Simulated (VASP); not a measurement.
# Core levels calculation of Nb (part 1 of 3)

The run: core levels calculation of Nb (Im-3m, 16 atoms in the cell). Method and program: Kohn-Sham DFT of a periodic cell, PBE, VASP PAW PBE potentials, recommended, no spin polarisation (VASP 6.6.1).

The structure derives from an entry of the Crystallography Open Database.

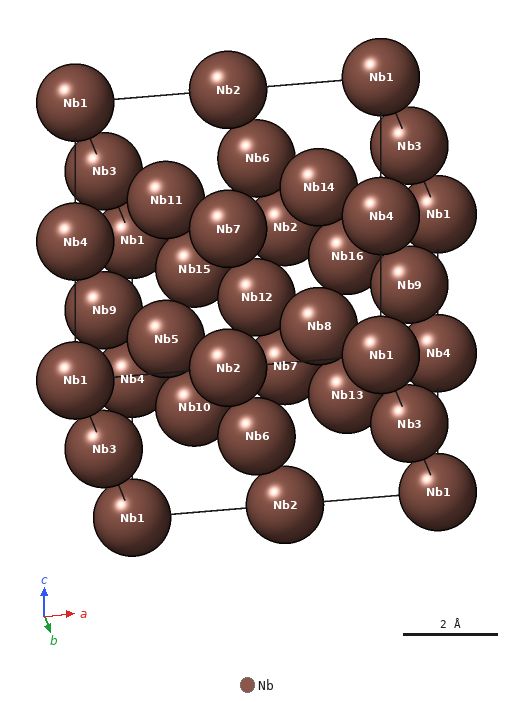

*The input geometry (spheres-only view of the cell of the calculation, seen at an oblique angle; atoms are numbered from 1 in the order of the input).*

INCAR:
```
SYSTEM = Nb
ALGO     = Normal         ! electronic algorithm
EDIFF    = 1E-6           ! SCF threshold, eV
ENCUT    = 520            ! plane-wave cutoff, eV
GGA      = PE             ! functional
ICORELEVEL= 1            
ISIF     = 2              ! what is computed and relaxed
ISMEAR   = 1              ! smearing method
KPAR     = 4            
LASPH    = .True.         ! aspherical terms in the spheres
LCHARG   = .False.        ! write CHGCAR
LREAL    = .False.        ! projectors in reciprocal space
LWAVE    = .False.        ! write WAVECAR
NELM     = 60             ! most SCF steps
PREC     = Accurate       ! precision mode
SIGMA    = 0.1            ! smearing width, eV
```

KPOINTS:
```
k-points
0
Gamma
  5 5 5
  0 0 0
```

POSCAR:
```
Nb
1.0
    6.6558000000      0.0000000000      0.0000000000
    0.0000000000      6.6558000000      0.0000000000
    0.0000000000      0.0000000000      6.6558000000
Nb
16
Direct
    0.0000000000      0.0000000000      0.0000000000
    0.5000000000      0.0000000000      0.0000000000
    0.0000000000      0.5000000000      0.0000000000
    0.0000000000      0.0000000000      0.5000000000
    0.2500000000      0.2500000000      0.2500000000
    0.5000000000      0.5000000000      0.0000000000
    0.5000000000      0.0000000000      0.5000000000
    0.7500000000      0.2500000000      0.2500000000
    0.0000000000      0.5000000000      0.5000000000
    0.2500000000      0.7500000000      0.2500000000
    0.2500000000      0.2500000000      0.7500000000
    0.5000000000      0.5000000000      0.5000000000
    0.7500000000      0.7500000000      0.2500000000
    0.7500000000      0.2500000000      0.7500000000
    0.2500000000      0.7500000000      0.7500000000
    0.7500000000      0.7500000000      0.7500000000
```

Machine: 4 threads of Intel Xeon @ 2.90GHz (Ice Lake), 360 GiB of memory available, shared host.

Command:
```bash
cat potpaw_PBE.64/Nb_sv/POTCAR > POTCAR
mpirun -np 4 vasp_std > vasp.out
```

OSZICAR:
```
N       E                     dE             d eps       ncg     rms          rms(c)
DAV:   1     0.307314192714E+04    0.30731E+04   -0.11348E+05  2480   0.178E+03
DAV:   2     0.120591717968E+03   -0.29526E+04   -0.28821E+04  2720   0.785E+02
DAV:   3    -0.143099547132E+03   -0.26369E+03   -0.25267E+03  4000   0.160E+02
DAV:   4    -0.168420853027E+03   -0.25321E+02   -0.24352E+02  4168   0.453E+01
DAV:   5    -0.170271677139E+03   -0.18508E+01   -0.18255E+01  4072   0.117E+01    0.274E+01
DAV:   6    -0.163926430414E+03    0.63452E+01   -0.14570E+01  3624   0.155E+01    0.921E+00
DAV:   7    -0.163273840954E+03    0.65259E+00   -0.50195E+00  3808   0.826E+00    0.414E+00
DAV:   8    -0.163396247056E+03   -0.12241E+00   -0.58512E-01  3664   0.286E+00    0.500E-01
DAV:   9    -0.163399108779E+03   -0.28617E-02   -0.50499E-02  3624   0.101E+00    0.242E-01
DAV:  10    -0.163399015412E+03    0.93367E-04   -0.46152E-03  3792   0.255E-01    0.547E-02
DAV:  11    -0.163398917775E+03    0.97637E-04   -0.56542E-04  3520   0.104E-01    0.316E-02
DAV:  12    -0.163398903450E+03    0.14325E-04   -0.88134E-05  4248   0.302E-02    0.117E-02
DAV:  13    -0.163398908031E+03   -0.45807E-05   -0.46716E-06  2688   0.928E-03    0.139E-03
DAV:  14    -0.163398907906E+03    0.12424E-06   -0.41315E-07  1816   0.339E-03
   1 F= -.16339891E+03 E0= -.16340520E+03  d E =0.188752E-01
```

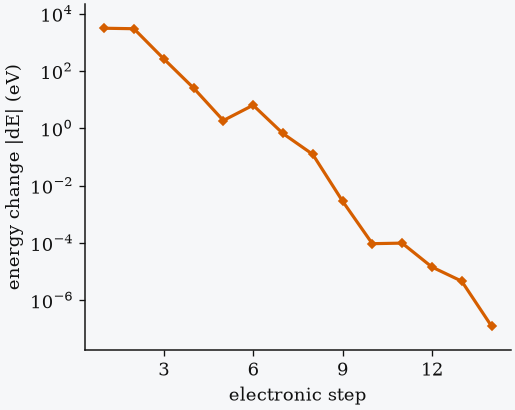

*Convergence of the self-consistent field: energy change |dE| against the electronic step.*

It takes 14 electronic steps. The density is held fixed in the first few steps, and dE rises again when its update begins.

Parts of OUTCAR:
```
SYSTEM = Nb
   EDIFF = 1E-6
   ENCUT = 520
   GGA = PE
   ISIF = 2
   ISMEAR = 1
   LASPH = .True.
   LREAL = .False.
   NELM = 60
   PREC = Accurate

 ion  position               nearest neighbor table
   1  0.000  0.000  0.000-   5 2.88   8 2.88  10 2.88  11 2.88  13 2.88  14 2.88  15 2.88  16 2.88

   2  0.500  0.000  0.000-   5 2.88   8 2.88  10 2.88  11 2.88  13 2.88  14 2.88  15 2.88  16 2.88

   3  0.000  0.500  0.000-   5 2.88   8 2.88  10 2.88  11 2.88  13 2.88  14 2.88  15 2.88  16 2.88

   4  0.000  0.000  0.500-   5 2.88   8 2.88  10 2.88  11 2.88  13 2.88  14 2.88  15 2.88  16 2.88

   5  0.250  0.250  0.250-   1 2.88   2 2.88   3 2.88   4 2.88   6 2.88   7 2.88   9 2.88  12 2.88

   6  0.500  0.500  0.000-   5 2.88   8 2.88  10 2.88  11 2.88  13 2.88  14 2.88  15 2.88  16 2.88

   7  0.500  0.000  0.500-   5 2.88   8 2.88  10 2.88  11 2.88  13 2.88  14 2.88  15 2.88  16 2.88

   8  0.750  0.250  0.250-   1 2.88   2 2.88   3 2.88   4 2.88   6 2.88   7 2.88   9 2.88  12 2.88

   9  0.000  0.500  0.500-   5 2.88   8 2.88  10 2.88  11 2.88  13 2.88  14 2.88  15 2.88  16 2.88

  10  0.250  0.750  0.250-   1 2.88   2 2.88   3 2.88   4 2.88   6 2.88   7 2.88   9 2.88  12 2.88

  11  0.250  0.250  0.750-   1 2.88   2 2.88   3 2.88   4 2.88   6 2.88   7 2.88   9 2.88  12 2.88

  12  0.500  0.500  0.500-   5 2.88   8 2.88  10 2.88  11 2.88  13 2.88  14 2.88  15 2.88  16 2.88

  13  0.750  0.750  0.250-   1 2.88   2 2.88   3 2.88   4 2.88   6 2.88   7 2.88   9 2.88  12 2.88

  14  0.750  0.250  0.750-   1 2.88   2 2.88   3 2.88   4 2.88   6 2.88   7 2.88   9 2.88  12 2.88

  15  0.250  0.750  0.750-   1 2.88   2 2.88   3 2.88   4 2.88   6 2.88   7 2.88   9 2.88  12 2.88

  16  0.750  0.750  0.750-   1 2.88   2 2.88   3 2.88   4 2.88   6 2.88   7 2.88   9 2.88  12 2.88

  LATTYP: Found a simple cubic cell.
 ALAT       =     6.6558000000

  Lattice vectors:

 A1 = (   6.6558000000,   0.0000000000,   0.0000000000)
 A2 = (   0.0000000000,   6.6558000000,   0.0000000000)
 A3 = (   0.0000000000,   0.0000000000,   6.6558000000)

Analysis of symmetry for initial positions (statically):
=====================================================================
 Subroutine PRICEL returns following result:

  LATTYP: Found a body centered cubic cell.
 ALAT       =     3.3279000000

  Lattice vectors:

 A1 = (   1.6639500000,   1.6639500000,  -1.6639500000)
 A2 = (  -1.6639500000,   1.6639500000,   1.6639500000)
 A3 = (   1.6639500000,  -1.6639500000,   1.6639500000)

  16 primitive cells build up your supercell.

 Routine SETGRP: Setting up the symmetry group for a
 simple cubic supercell.

 Subroutine GETGRP returns: Found 48 space group operations
 (whereof 48 operations were pure point group operations)
 out of a pool of 48 trial point group operations.

The static configuration has the point symmetry O_h .

Analysis of symmetry for dynamics (positions and initial velocities):
=====================================================================
 Subroutine PRICEL returns following result:

  LATTYP: Found a body centered cubic cell.
 ALAT       =     3.3279000000

  Lattice vectors:

 A1 = (   1.6639500000,   1.6639500000,  -1.6639500000)
 A2 = (  -1.6639500000,   1.6639500000,   1.6639500000)
 A3 = (   1.6639500000,  -1.6639500000,   1.6639500000)

  16 primitive cells build up your supercell.

 Routine SETGRP: Setting up the symmetry group for a
 simple cubic supercell.

 Subroutine GETGRP returns: Found 48 space group operations
 (whereof 48 operations were pure point group operations)
 out of a pool of 48 trial point group operations.

The dynamic configuration has the point symmetry O_h .

 Subroutine INISYM returns: Found 48 space group operations
 (whereof 48 operations are pure point group operations),
 and found    16 'primitive' translations

----------------------------------------------------------------------------------------

                                     Primitive cell

  volume of cell :      18.4281

  direct lattice vectors                    reciprocal lattice vectors
     1.663950000  1.663950000 -1.663950000     0.300489798  0.300489798  0.000000000
    -1.663950000  1.663950000  1.663950000    -0.000000000  0.300489798  0.300489798
     1.663950000 -1.663950000  1.663950000     0.300489798  0.000000000  0.300489798

  length of vectors
     2.882045941  2.882045941  2.882045941     0.424956748  0.424956748  0.424956748

  position of ions in fractional coordinates (direct lattice)
     0.000000000  0.000000000  0.000000000

  ion indices of the primitive-cell ions
   primitive index   ion index
                 1           1

----------------------------------------------------------------------------------------

 KPOINTS: k-points

Automatic generation of k-mesh.
 Grid dimensions read from file:
 generate k-points for:    5    5    5

 Generating k-lattice:

  Cartesian coordinates                     Fractional coordinates (reciprocal lattice)
     0.030048980  0.000000000  0.000000000     0.200000000  0.000000000  0.000000000
     0.000000000  0.030048980  0.000000000     0.000000000  0.200000000  0.000000000
     0.000000000  0.000000000  0.030048980     0.000000000  0.000000000  0.200000000

  Length of vectors
     0.030048980  0.030048980  0.030048980

  Shift w.r.t. Gamma in fractional coordinates (k-lattice)
     0.000000000  0.000000000  0.000000000

 Subroutine IBZKPT returns following result:
 ===========================================

 Found     10 irreducible k-points:

 Following reciprocal coordinates:
            Coordinates               Weight
  0.000000  0.000000  0.000000      1.000000
  0.200000  0.000000  0.000000      6.000000
  0.400000  0.000000  0.000000      6.000000
  0.200000  0.200000  0.000000     12.000000
  0.400000  0.200000  0.000000     24.000000
  0.400000  0.400000  0.000000     12.000000
  0.200000  0.200000  0.200000      8.000000
  0.400000  0.200000  0.200000     24.000000
  0.400000  0.400000  0.200000     24.000000
  0.400000  0.400000  0.400000      8.000000
   k-points           NKPTS =     10   k-points in BZ     NKDIM =     10   number of bands    NBANDS=    124
   number of dos      NEDOS =    301   number of ions     NIONS =     16
   total plane-waves  NPLWV = 125000
   dimension x,y,z NGX =    50 NGY =   50 NGZ =   50
   dimension x,y,z NGXF=   100 NGYF=  100 NGZF=  100
   ions per type =              16
   NGX,Y,Z   is equivalent  to a cutoff of  12.49, 12.49, 12.49 a.u.
   NGXF,Y,Z  is equivalent  to a cutoff of  24.98, 24.98, 24.98 a.u.
 SYSTEM =  Nb
   PREC   = accura    normal or accurate (medium, high low for compatibility)
   ISTART =      0    job   : 0-new  1-cont  2-samecut
   ICHARG =      2    charge: 1-file 2-atom 10-const
   ISPIN  =      1    spin polarized calculation?
   LNONCOLLINEAR =      F non collinear calculations
   LSORBIT =      F    spin-orbit coupling
   LASPH  =      T    aspherical Exc in radial PAW
   ENCUT  =  520.0 eV  38.22 Ry    6.18 a.u.  12.38 12.38 12.38*2*pi/ulx,y,z
   NELM   =     60;   NELMIN=  2; NELMDL= -5     # of ELM steps
   EDIFF  = 0.1E-05   stopping-criterion for ELM
   LREAL  =      F    real-space projection
   EDIFFG = 0.1E-04   stopping-criterion for IOM
   NSW    =      0    number of steps for IOM
   IBRION =     -1    ionic relax: 0-MD 1-quasi-New 2-CG
   NFREE  =      0    steps in history (QN), initial steepest desc. (CG)
   ISIF   =      2    stress and relaxation
   ISYM   =      2    0-nonsym 1-usesym 2-fastsym
   POTIM  = 0.5000    time-step for ionic-motion
   TEBEG  =    0.0;   TEEND  =   0.0 temperature during run
   PSTRESS=    0.0 pullay stress
   NELECT =     208.0000    total number of electrons
   NUPDOWN=      -1.0000    fix difference up-down
   EMIN   =  10.00;   EMAX   =-10.00  energy-range for DOS
   EFERMI =   0.00;   METHOD = LEGACY
   ISMEAR =     1;   SIGMA  =   0.10  broadening in eV -4-tet -1-fermi 0-gaus
   EFERMI_NEDOS =   21; number of points for ismear=-14 and -15
   IALGO  =     38    algorithm
   IMIX   =      4    mixing-type and parameters
     AMIX     =   0.40;   BMIX     =  1.00
     AMIX_MAG =   1.60;   BMIX_MAG =  1.00
  volume/ion in A,a.u.               =      18.43       124.36
  Fermi-wavevector in a.u.,A,eV,Ry     =   1.457345  2.753983 28.896790  2.123854
  Thomas-Fermi vector in A             =   2.574157
   LORBIT       =      0    0 simple, 1 ext, 2 COOP (PROOUT), +10 PAW based schemes
   GGA     = PE    functional components
   LHFCALC =     F    Hartree Fock is set to
   AEXX    =    0.0000 exact exchange contribution
   IVDW    =     0    specifies the selected vdW correction
   LEPSILON=     F    determine dielectric tensor
   LRPA    =     F    only Hartree local field effects (RPA)
 non-spin polarized calculation
 Methfessel and Paxton  Order N= 1 SIGMA  =   0.10
  energy-cutoff  :      520.00
  volume of cell :      294.85
 maximum number of plane-waves:      8025
 NGX is ok and might be reduce to    50
   NGX = 25   NGY = 25   NGZ = 25

 number of electron     208.0000003 magnetization

 Free energy of the ion-electron system (eV)
  ---------------------------------------------------
  ext. energy  EPLUGINS =         0.00000000
  ---------------------------------------------------
  free energy    TOTEN  =      -163.39890791 eV

  energy without entropy =     -163.41778311  energy(sigma->0) =     -163.40519964
```

The VASP run behind this (16 atoms in its input) needed 5 min of wall time on 4 MPI ranks of Intel Xeon Platinum 8375C (Ice Lake). The machine was shared with other jobs.
